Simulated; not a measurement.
**Collinear magnetic orders of LiEu4B3N6**

Does LiEu4B3N6 prefer parallel or opposed moments?

Main program and level: unnamed code; LDA with U = 3.6 eV on Eu f; plane-wave spin-polarised DFT, collinear, default PAW files, self-consistent single point.

## Step 1: The structure

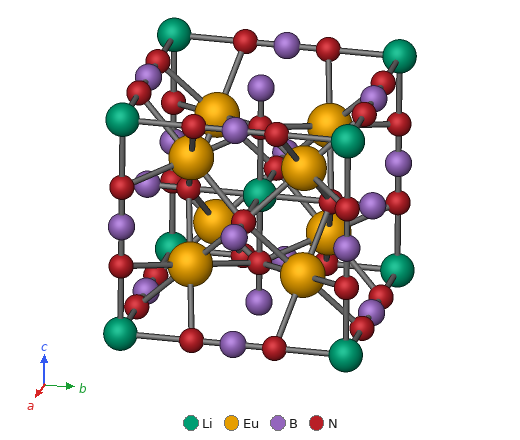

The cell as given, slightly off an axis (lithium teal, europium orange, boron purple, nitrogen red). This picture shows the conventional cell, with its axes. Some periodic images of atoms are drawn too.

As a file:

```cif
data_structure
_symmetry_space_group_name_H-M 'P 1'
_symmetry_Int_Tables_number 1
_cell_length_a 6.4302
_cell_length_b 6.4302
_cell_length_c 6.4302
_cell_angle_alpha 109.471
_cell_angle_beta 109.471
_cell_angle_gamma 109.471
_cell_volume 204.67
loop_
_atom_site_label
_atom_site_type_symbol
_atom_site_fract_x
_atom_site_fract_y
_atom_site_fract_z
_atom_site_occupancy
Li1 Li 0.00000 0.00000 0.00000 1
Eu2 Eu 0.50000 0.50000 0.50000 1
Eu3 Eu 0.50000 0.00000 0.00000 1
Eu4 Eu 0.00000 0.00000 0.50000 1
Eu5 Eu 0.00000 0.50000 0.00000 1
B6 B 0.00000 0.50000 0.50000 1
B7 B 0.50000 0.00000 0.50000 1
B8 B 0.50000 0.50000 0.00000 1
N9 N 0.00000 0.31600 0.31600 1
N10 N 0.31600 0.00000 0.31600 1
N11 N 0.00000 0.68400 0.68400 1
N12 N 0.68400 0.00000 0.68400 1
N13 N 0.31600 0.31600 0.00000 1
N14 N 0.68400 0.68400 0.00000 1
```

## Step 2: Run 1 (ferro ++++)

The first start has every moment pointing the same way.

input.yaml reads:

```yaml
crystal:
  lattice:
    - [-3.7125, 3.7125, 3.7125]
    - [3.7125, -3.7125, 3.7125]
    - [3.7125, 3.7125, -3.7125]
  atoms:
    - { symbol: Li, position: [0.0, 0.0, 0.0] }
    - { symbol: Eu, position: [0.5, 0.5, 0.5], spin: 7.0 }
    - { symbol: Eu, position: [0.5, 0.0, 0.0], spin: 7.0 }
    - { symbol: Eu, position: [0.0, 0.0, 0.5], spin: 7.0 }
    - { symbol: Eu, position: [0.0, 0.5, 0.0], spin: 7.0 }
    - { symbol: B, position: [0.0, 0.5, 0.5] }
    - { symbol: B, position: [0.5, 0.0, 0.5] }
    - { symbol: B, position: [0.5, 0.5, 0.0] }
    - { symbol: "N", position: [0.0, 0.316, 0.316] }
    - { symbol: "N", position: [0.316, 0.0, 0.316] }
    - { symbol: "N", position: [0.0, 0.684, 0.684] }
    - { symbol: "N", position: [0.684, 0.0, 0.684] }
    - { symbol: "N", position: [0.316, 0.316, 0.0] }
    - { symbol: "N", position: [0.684, 0.684, 0.0] }
magnetization:
  spin_polarized: true
kpoints:
  mp_grid: { grid: [4, 4, 4] }
hamiltonian:
  xc: lda
  hubbard: { sites: [{ species: Eu, l: f, u_eff: 3.6 }] }
scf:
  occupations: { method: fermi_dirac, width: 0.1 }
  lower_state_search: "off"
checkpoint:
  write: ground.run
  compress: false
  write_wavefunctions: false
  write_every: 100000
```

Command:

```sh
$ dft run input.yaml --threads 4 --pin off --max-ram 15360MiB --backend cpu --events-out ev --progress --plain --runs-dir out
```

Numbers of over 12 decimals in the logs are rounded to 6 here.

Output:

```text
Li: projections on atomic orbitals take those of the free atom 1s2 2s1, of charge +0.00 (hamiltonian.pseudopotentials.projection_atoms); the dataset's partial waves leave at most 8.9e-11 of an orbital's norm unspanned inside its sphere
Eu: projections on atomic orbitals take those of the free atom [Kr 4d10] 4f7 5s2 5p6 5d0 6s2, of charge +0.00 (hamiltonian.pseudopotentials.projection_atoms); the dataset's partial waves leave at most 1.0e-3 of an orbital's norm unspanned inside its sphere
B: projections on atomic orbitals take those of the free atom [He] 2s2 2p1, of charge +0.00 (hamiltonian.pseudopotentials.projection_atoms); the dataset's partial waves leave at most 3.0e-9 of an orbital's norm unspanned inside its sphere
N: projections on atomic orbitals take those of the free atom [He] 2s2 2p3, of charge +0.00 (hamiltonian.pseudopotentials.projection_atoms); the dataset's partial waves leave at most 9.3e-9 of an orbital's norm unspanned inside its sphere
Engine: dft, aarch64-unknown-linux-gnu
Pseudopotentials: kind: paw
Pseudopotential: Li, paw, valence charge 3, recommended cutoff 420 eV (normal), Li.paw
Pseudopotential: Eu, paw, valence charge 17, recommended cutoff 420 eV (normal), Eu.paw
Pseudopotential: B, paw, valence charge 3, recommended cutoff 420 eV (normal), B.paw
Pseudopotential: N, paw, valence charge 5, recommended cutoff 420 eV (normal), N.paw
Functional definition: SPW92
  exchange = slater_x
  correlation = pw_c
Crystal: 14 atoms, lattice volume = 204.672 Å³
Basis set: ecut = 420 eV, 3997 PW (Γ)
Bands: 83, of which v1, the nominal top of the filled ones, is band 55 counted from 1 (54 counted from 0)
Symmetry: 48 space group operations
Space group: Im-3m (ITA 229), of the structure as read, at distance tolerance 5.9e-5 Å
Magnetic group: BNS 229.140 (UNI 1642), of the structure as read, at distance tolerance 5.9e-5 Å
k-points: 8 of 64
Non-local potential: Li, projectors of the file, l = 0: 3, l = 1: 2, l = 2: 1
Non-local potential: Eu, projectors of the file, l = 0: 3, l = 1: 2, l = 2: 2, l = 3: 3
Non-local potential: B, projectors of the file, l = 0: 2, l = 1: 2, l = 2: 1
Non-local potential: N, projectors of the file, l = 0: 2, l = 1: 2, l = 2: 1
PAW form: soft (Blöchl's): semilocal exchange-correlation on the pseudo side does not see the compensation charge
PAW frozen core: Eu, regenerated for the run's functional, and the local potential with it (the file was generated under x = pbe(κ = 0.804, μ = 0.219515), c = pbe(β = 0.066725))
PAW frozen core: B, regenerated for the run's functional, and the local potential with it (the file was generated under x = pbe(κ = 0.804, μ = 0.219515), c = pbe(β = 0.066725))
PAW frozen core: N, regenerated for the run's functional, and the local potential with it (the file was generated under x = pbe(κ = 0.804, μ = 0.219515), c = pbe(β = 0.066725))
PAW one-centre angular grid: Li, 110 points (default); XC on 64 Gauss nodes
PAW one-centre angular grid: Eu, 590 points (default); XC on 64 Gauss nodes
PAW one-centre angular grid: B, 110 points (default); XC on 64 Gauss nodes
PAW one-centre angular grid: N, 110 points (default); XC on 64 Gauss nodes
Initial density: superposition of atomic densities (chi_scale 0.1, normalization cell, long waves kept (reshape's long-wave potential 0.00 eV rms))
Starting moments: Σ|m| = 28 μB on 4 of 14 sites
Initial wavefunctions: pseudopotential atomic-orbital guess
Functional: x = slater, c = lda
SCF iter   1: F=—  HF=-37173.483586 eV  |F-HF|=—  |Δ(HF+E_count)|=         —  Δρ=2.97e-1 (↑2.97e-1 ↓2.18e-1)  dr2=3.50e1  dr2_m=1.20e2  M=28.000 μB ∫|m|=28.748 μB  β_m=1.00  ethr=3.10e-3  ⟨swp⟩=6.6  Hψ=5148  notcnv=0  defer=1
preconditioner: auto → Resta (q_TF=auto, 2.460 Å⁻¹)  ε∞=5.2  [insulator: Δε(μ)=2.188 eV  Ē_g=12.642 eV  σ=0.100 eV  W_gap=1.00  n_scr=54 (ndim 8)  ℏωp=26.0 eV  f_vac=0.000  D(μ)=0.00/eV (n_scr^D=0)  ε∞_Penn≈5.2]
spin=Collinear: Resta preconditioning applied to the charge; magnetization (m = ρ↑ − ρ↓) channel mixes plain (no charge-response kernel on spin).
SCF iter   2: F=—  HF=-37139.565955 eV  |F-HF|=—  |Δ(HF+E_count)|=    3.39e1  Δρ=5.72e-2 (↑5.72e-2 ↓3.05e-2)  dr2=9.23e0  dr2_m=2.16e0  M=28.000 μB ∫|m|=28.564 μB  β_m=1.00  ethr=3.10e-3  ⟨swp⟩=4.1  Hψ=3576  notcnv=0  defer=118
SCF iter   3: F=—  HF=-37149.920591 eV  |F-HF|=—  |Δ(HF+E_count)|=    1.04e1  Δρ=1.50e-2 (↑1.50e-2 ↓1.43e-2)  dr2=1.44e0  dr2_m=2.65e-2  M=27.999 μB ∫|m|=28.528 μB  β_m=1.00  ethr=3.10e-3  ⟨swp⟩=4.9  Hψ=3840  notcnv=0  defer=104
SCF iter   4: F=—  HF=-37161.198143 eV  |F-HF|=—  |Δ(HF+E_count)|=    1.13e1  Δρ=5.92e-3 (↑4.44e-3 ↓5.92e-3)  dr2=1.90e-1  dr2_m=1.82e-2  M=27.999 μB ∫|m|=28.528 μB  β_m=0.30  ethr=1.31e-3  ⟨swp⟩=4.2  Hψ=2996  notcnv=0  defer=102
SCF iter   5: F=—  HF=-37167.849258 eV  |F-HF|=—  |Δ(HF+E_count)|=    6.65e0  Δρ=5.97e-3 (↑5.97e-3 ↓5.47e-3)  dr2=3.67e-2  dr2_m=5.34e-2  M=27.995 μB ∫|m|=28.484 μB  β_m=0.30  ethr=1.73e-4  ⟨swp⟩=4.2  Hψ=3178  notcnv=0  defer=101
SCF iter   6: F=—  HF=-37170.058964 eV  |F-HF|=—  |Δ(HF+E_count)|=    2.21e0  Δρ=4.91e-3 (↑4.43e-3 ↓4.91e-3)  dr2=1.04e-2  dr2_m=3.91e-2  M=27.994 μB ∫|m|=28.474 μB  β_m=0.30  ethr=3.33e-5  ⟨swp⟩=4.8  Hψ=2843  notcnv=0  defer=99
SCF iter   7: F=—  HF=-37171.036978 eV  |F-HF|=—  |Δ(HF+E_count)|=   9.78e-1  Δρ=5.04e-3 (↑5.04e-3 ↓3.88e-3)  dr2=5.00e-3  dr2_m=3.65e-2  M=27.991 μB ∫|m|=28.461 μB  β_m=0.30  ethr=9.45e-6  ⟨swp⟩=3.4  Hψ=2657  notcnv=0  defer=99
SCF iter   8: F=—  HF=-37171.513594 eV  |F-HF|=—  |Δ(HF+E_count)|=   4.77e-1  Δρ=3.51e-3 (↑2.23e-3 ↓3.51e-3)  dr2=5.75e-3  dr2_m=1.45e-2  M=27.995 μB ∫|m|=28.469 μB  β_m=0.30  ethr=4.55e-6  ⟨swp⟩=2.4  Hψ=2490  notcnv=0  defer=97
SCF iter   9: F=—  HF=-37171.739233 eV  |F-HF|=—  |Δ(HF+E_count)|=   2.26e-1  Δρ=2.78e-3 (↑2.16e-3 ↓2.78e-3)  dr2=1.09e-3  dr2_m=1.13e-2  M=27.994 μB ∫|m|=28.464 μB  β_m=0.30  ethr=4.55e-6  ⟨swp⟩=2.7  Hψ=2458  notcnv=0  defer=99
Mixer restart at iter 9: flushing history
spin-set hold released at iteration 9 (site moments contracting): the magnetisation degrees of freedom join the quasi-Newton model from the next iteration; the mixer history was flushed
SCF iter  10: F=—  HF=-37171.848041 eV  |F-HF|=—  |Δ(HF+E_count)|=   1.09e-1  Δρ=2.19e-3 (↑1.97e-3 ↓2.19e-3)  dr2=1.16e-4  dr2_m=8.13e-3  M=27.993 μB ∫|m|=28.462 μB  β_m=0.62  ethr=9.95e-7  ⟨swp⟩=2.8  Hψ=2429  notcnv=0  defer=99
SCF iter  11: F=—  HF=-37171.959606 eV  |F-HF|=—  |Δ(HF+E_count)|=   1.12e-1  Δρ=5.02e-4 (↑3.91e-4 ↓5.02e-4)  dr2=9.40e-4  dr2_m=1.25e-4  M=27.994 μB ∫|m|=28.467 μB  β_m=0.57  ethr=1.06e-7  ⟨swp⟩=3.1  Hψ=3224  notcnv=0  defer=103
SCF iter  12: F=—  HF=-37171.959683 eV  |F-HF|=—  |Δ(HF+E_count)|=   7.72e-5  Δρ=5.28e-4 (↑5.28e-4 ↓2.29e-4)  dr2=1.62e-4  dr2_m=2.64e-4  M=27.993 μB ∫|m|=28.463 μB  β_m=0.66  ethr=1.06e-7  ⟨swp⟩=3.1  Hψ=2465  notcnv=0  defer=104
SCF iter  13: F=—  HF=-37171.959676 eV  |F-HF|=—  |Δ(HF+E_count)|=   7.84e-6  Δρ=1.84e-4 (↑1.84e-4 ↓8.15e-5)  dr2=2.04e-5  dr2_m=3.23e-5  M=27.993 μB ∫|m|=28.465 μB  β_m=0.83  ethr=1.06e-7  ⟨swp⟩=2.0  Hψ=1600  notcnv=0  defer=103
SCF iter  14: F=—  HF=-37171.959821 eV  |F-HF|=—  |Δ(HF+E_count)|=   1.45e-4  Δρ=2.06e-5 (↑2.06e-5 ↓1.20e-5)  dr2=2.98e-7  dr2_m=4.63e-7  M=27.993 μB ∫|m|=28.466 μB  β_m=0.88  ethr=1.85e-8  ⟨swp⟩=2.0  Hψ=1675  notcnv=0  defer=103
SCF iter  15: F=-37171.959821 eV  HF=-37171.959821 eV  |F-HF|=3.73e-8  |Δ(HF+E_count)|=   6.26e-8  Δρ=3.70e-6 (↑3.70e-6 ↓1.69e-6)  dr2=4.54e-8  dr2_m=6.04e-9  M=27.993 μB ∫|m|=28.466 μB  ethr=9.09e-11  ⟨swp⟩=17.2  Hψ=7034  notcnv=0
SCF 1 converged in 15 iterations: F = -37171.959821 eV  dr2 = 4.54e-8
  greatest PAW one-centre occupation: 1.000 electrons in one spin orbital (limit 2), on the Eu atom at site 2 (counted from 0), in its partial waves of l = 0
SCF converged after 15 iterations
Magnetization: 27.9932 μB (68.9966 up, 41.0034 down)
Absolute magnetization: 28.4662 μB (∫|ρ↑−ρ↓|, with the PAW one-centre terms)
Spin contamination: 0.0365 ħ² per cell (⟨S²⟩ above its minimum at these occupations)
Per-site moments (μB) at R_I (Å): [(0.00574446, 0.967849), (6.748411, 1.101574), (6.748411, 1.101574), (6.748411, 1.101574), (6.748411, 1.101574), (0.000979975, 0.5635575), (0.000979975, 0.5635575), (0.000979975, 0.5635575), (-0.025744, 0.5635575), (-0.025744, 0.5635575), (-0.025744, 0.563558), (-0.025744, 0.563558), (-0.025744, 0.5635575), (-0.025744, 0.563558)]
Free energy (F): -37171.959821 eV
Harris-Foulkes:  -37171.959821 eV  (|F-HF|=3.73e-8)
Internal energy: -37171.944313 eV  (E = F + TS)
E sigma→0 (E₀):  -37171.952067 eV
Entropy (-TS):   -0.015508 eV (-1.108 meV/atom)
Fermi energy:    10.494919 eV
--- Per-component energies (eV) ---
  E_band       = -53.593384
  E_kinetic    = 2347.840506
  E_local      = -9083.407264  (includes V_loc(G=0)·N_el)
  E_nonlocal   = 2225.423236
  E_hartree    = 3478.531497
  E_xc         = -1161.656883
  E_vxc        = -1388.089556  (∫ρ·V_xc dr)
  E_hubbard    = 0.694021  (on-site DFT+U / exact-exchange correction)
  E_vhub       = -48.627116  (the Hubbard potential's part of the band-sum identity)
  E_paw        = -25709.962584  (= ΣΔE_a)
  E_vpaw       = -1063.801472  (= ΣTr[D̂ρ^β])
  E_aug_tail   = 0.000542  (compensation charges beyond the density's cutoff)
  E_ewald      = -9274.564705
  E_core_change = 5.157321  (= ΣΔE_core)
  E_smearing   = -0.015508  (= −TS)
  E_closure    = 0.000000  (closes the sum)
  Σ components = -37171.959821   (vs F -37171.959821, Δ=0.00e0)
Occupation matrices written to <dir>
```

It took 12 s on 4 threads of Arm Neoverse V1, shared host; peak memory 0.9 GiB; 39 s of CPU time.

Site moment by atom:

```tsv
atom	site moment (μB)
Li1	0.01
Eu2	6.75
Eu3	6.75
Eu4	6.75
Eu5	6.75
B6	0.00
B7	0.00
B8	0.00
N9	-0.03
N10	-0.03
N11	-0.03
N12	-0.03
N13	-0.03
N14	-0.03
```

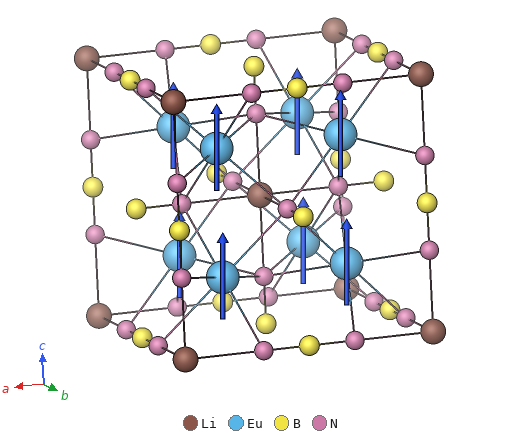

Site moment as arrows, the longest 6.75 μB. Up and down stand for the sign. Arrows give size and sign along the axis of quantisation, drawn up and down the page. Some periodic images of atoms are drawn too.

The run ends ferromagnetic, with moments up to 6.75 μB.

## Step 3: Start 2: antiferro ++−−

Now an order with opposed moments, at the same cutoff and smearing.

input.yaml, as its differences from that of step 2:

```diff
@@ -9,4 +9,4 @@
     - { symbol: Eu, position: [0.5, 0.0, 0.0], spin: 7.0 }
-    - { symbol: Eu, position: [0.0, 0.0, 0.5], spin: 7.0 }
-    - { symbol: Eu, position: [0.0, 0.5, 0.0], spin: 7.0 }
+    - { symbol: Eu, position: [0.0, 0.0, 0.5], spin: -7.0 }
+    - { symbol: Eu, position: [0.0, 0.5, 0.0], spin: -7.0 }
     - { symbol: B, position: [0.0, 0.5, 0.5] }
```

Output:

```text
[...]
Crystal: 14 atoms, lattice volume = 204.672 Å³
Basis set: ecut = 420 eV, 3997 PW (Γ)
Bands: 83, of which v1, the nominal top of the filled ones, is band 55 counted from 1 (54 counted from 0)
Symmetry: 8 space group operations
[...]
k-points: 18 of 64
[...]
Starting moments: Σ|m| = 28 μB on 4 of 14 sites
Starting magnetic order: altermagnet, d-wave, planar spin-momentum locking; spin-degenerate planes through Γ normal to [1 0 1], [1 1 0] of the run's lattice
[...]
SCF iter   1: F=—  HF=-37173.929641 eV  |F-HF|=—  |Δ(HF+E_count)|=         —  Δρ=2.61e-1 (↑2.61e-1 ↓2.61e-1)  dr2=3.51e1  dr2_m=1.20e2  M=0.000 μB ∫|m|=28.424 μB  β_m=1.00  ethr=3.10e-3  ⟨swp⟩=6.2  Hψ=12356  notcnv=0  defer=10
[...]
SCF iter  15: F=-37171.907982 eV  HF=-37171.907982 eV  |F-HF|=1.58e-8  |Δ(HF+E_count)|=   5.63e-7  Δρ=3.11e-6 (↑3.09e-6 ↓3.11e-6)  dr2=1.34e-8  dr2_m=1.54e-8  M=0.000 μB ∫|m|=28.005 μB  ethr=9.09e-11  ⟨swp⟩=22.6  Hψ=22849  notcnv=0
SCF 1 converged in 15 iterations: F = -37171.907982 eV  dr2 = 1.34e-8
[...]
SCF converged after 15 iterations
Magnetization: 0.0000 μB (55.0000 up, 55.0000 down)
Absolute magnetization: 28.0049 μB (∫|ρ↑−ρ↓|, with the PAW one-centre terms)
[...]
Per-site moments (μB) at R_I (Å): [(6.917306684689825e-11, 0.967849), (6.740253, 1.101574), (6.740253, 1.101574), (-6.740253, 1.101574), (-6.740253, 1.101574), (-3.691257594278485e-9, 0.5635575), (-1.8351307318170091e-9, 0.5635575), (-1.83513053523024e-9, 0.5635575), (1.1927821910561191e-8, 0.5635575), (6.906767133842216e-9, 0.5635575), (1.1927822152476517e-8, 0.563558), (6.906767228689931e-9, 0.563558), (6.906767090524028e-9, 0.5635575), (6.906766909462346e-9, 0.563558)]
Free energy (F): -37171.907982 eV
[...]
Internal energy: -37171.890437 eV  (E = F + TS)
E sigma→0 (E₀):  -37171.899210 eV
Entropy (-TS):   -0.017546 eV (-1.253 meV/atom)
Fermi energy:    10.461501 eV
[...]
Occupation matrices written to <dir>
```

Wall time 20 s (4 threads); peak memory 1.2 GiB.

Site moment by atom:

```tsv
atom	site moment (μB)
Li1	0.00
Eu2	6.74
Eu3	6.74
Eu4	-6.74
Eu5	-6.74
B6	0.00
B7	0.00
B8	0.00
N9	0.00
N10	0.00
N11	0.00
N12	0.00
N13	0.00
N14	0.00
```

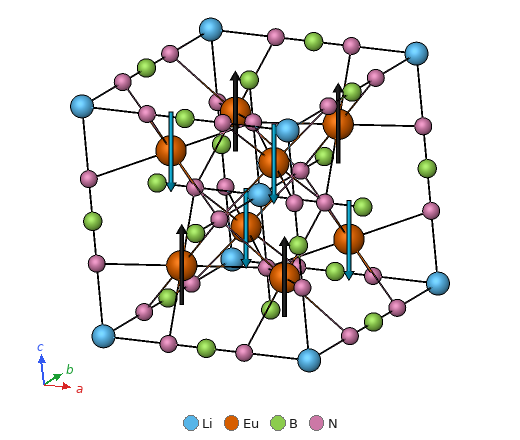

Site moment as arrows, the longest 6.74 μB. Up and down stand for the sign. Arrows give size and sign along the axis of quantisation, drawn up and down the page. The two directions have two colours. Some periodic images of atoms are drawn too.

The run ends antiferromagnetic, with moments up to 6.74 μB, 3.70 meV an atom above the first run in free energy.

## Step 4: Start 3: ferri +++−

A self-consistent run from these starting moments shows which magnetic state they lead to.

input.yaml, as its differences from that of step 3:

```diff
@@ -9,3 +9,3 @@
     - { symbol: Eu, position: [0.5, 0.0, 0.0], spin: 7.0 }
-    - { symbol: Eu, position: [0.0, 0.0, 0.5], spin: -7.0 }
+    - { symbol: Eu, position: [0.0, 0.0, 0.5], spin: 7.0 }
     - { symbol: Eu, position: [0.0, 0.5, 0.0], spin: -7.0 }
```

Output:

```text
[...]
Crystal: 14 atoms, lattice volume = 204.672 Å³
Basis set: ecut = 420 eV, 3997 PW (Γ)
Bands: 83, of which v1, the nominal top of the filled ones, is band 55 counted from 1 (54 counted from 0)
Symmetry: 12 space group operations
[...]
k-points: 13 of 64
[...]
Starting moments: Σ|m| = 28 μB on 4 of 14 sites
[...]
Free energy (F): -37171.920987 eV
[...]
Internal energy: -37171.904424 eV  (E = F + TS)
E sigma→0 (E₀):  -37171.912706 eV
Entropy (-TS):   -0.016562 eV (-1.183 meV/atom)
Fermi energy:    10.472127 eV
[...]
Occupation matrices written to <dir>
[key lines of the parts left out:]
SCF converged after 16 iterations
Magnetization: 13.9956 μB (61.9978 up, 48.0022 down)
```

Wall time 17 s (4 threads); peak memory 1.1 GiB.

Site moment by atom:

```tsv
atom	site moment (μB)
Li1	0.00
Eu2	6.74
Eu3	6.74
Eu4	6.74
Eu5	-6.74
B6	0.00
B7	0.00
B8	0.00
N9	-0.01
N10	-0.01
N11	-0.01
N12	-0.01
N13	-0.01
N14	-0.01
```

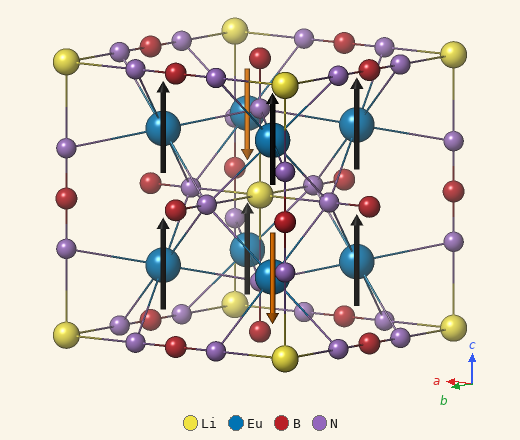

Site moment as arrows, the longest 6.74 μB. Up and down stand for the sign. Arrows give size and sign along the axis of quantisation, drawn up and down the page. The two directions have two colours. Some periodic images of atoms are drawn too.

The run ends ferrimagnetic, with moments up to 6.74 μB, 2.77 meV an atom above the first run in free energy.

## Step 5: The states side by side

Lowest of the starts tried; no proof of the ground state. Ranking, by row:

```tsv
typed order	final state	order kept	energy over the lowest (meV an atom)	energy (meV a magnetic atom)	largest moment (μB)	net moment (μB a cell)	atoms
ferro ++++	ferromagnetic	yes	0	0	6.748	27.99	14
ferri +++-	ferrimagnetic	yes	2.774	9.709	6.744	14	14
antiferro ++--	antiferromagnetic	yes	3.703	12.96	6.74	0	14
```

## Step 6: Against a Heisenberg model

Couplings from a run on the lowest state (constrained moments), the nearest shells, then any above a tenth of the largest J:

```tsv
pair	distance (Å)	mean J (meV)	range within the shell (meV)
Eu–Eu	3.71	1.45	0
Eu–Eu	5.25	0.0900	0.070
Eu–Eu	6.43	0.0642	0.078
Eu–Eu	7.42	0.0181	0
Eu–Eu	8.30	0.00442	0
Eu–Eu	9.09	0.00291	0
```

With E = −Σ J e·e over ordered pairs, summed pair by pair out to 10.50 Å, the orders cost (meV a magnetic atom):

```tsv
typed order	self-consistent	from the couplings
ferro ++++	0.0	0.0
ferri +++-	9.7	10.0
antiferro ++--	13.0	13.3
```

## Step 7: Results

| Item | Value |
| --- | --- |
| lowest state found | ferromagnetic (typed ferro ++++) |
| largest site moment in that state | 6.75 μB |
| net moment a cell in that state | 28.0 μB |
| next state | ferrimagnetic, 9.71 meV a magnetic atom higher |

What this shows: Of the runs that finished, the ferromagnetic state from the start «ferro ++++» lies lowest, with moments up to 6.75 μB, 9.7 meV a magnetic atom below the next, a ferrimagnetic state. The moments on Eu change by no more than 1 % between the orders, so they keep their size. The couplings rank the orders as the self-consistent runs do; the largest miss is 0.320 meV, on an order at 13.0 meV.

To bear in mind: Only free energies at a smearing of 0.1 eV are compared; with states at the Fermi level the differences shift at zero width. Only 3 distinct collinear end states were compared; further patterns, canted and longer-period orders are not in the ranking. The cell is a database entry; whether it is the phase that this substance takes at low temperature was not checked, so the results belong to this structure alone. The program's own search for lower states was off in the run that this rests on. The 4f shell is half filled, so it carries no orbital moment to first order.

[Logs and program files are shortened in this print: banners, set-up blocks, solver, clock and traceback lines can be left out without a mark of their own.]

[Logs are printed without paths, hosts, clocks, repeated set-up lines and the standing remarks that a program may print on its own settings, such as how far it seeks lower states.]

[Hosts, paths, dates, database ids (printed as entryN), source tags and the programs' standing remarks are cut or masked in the printed files.]

[Where a cell is said to come from a database of computed structures, the database is the Materials Project.]
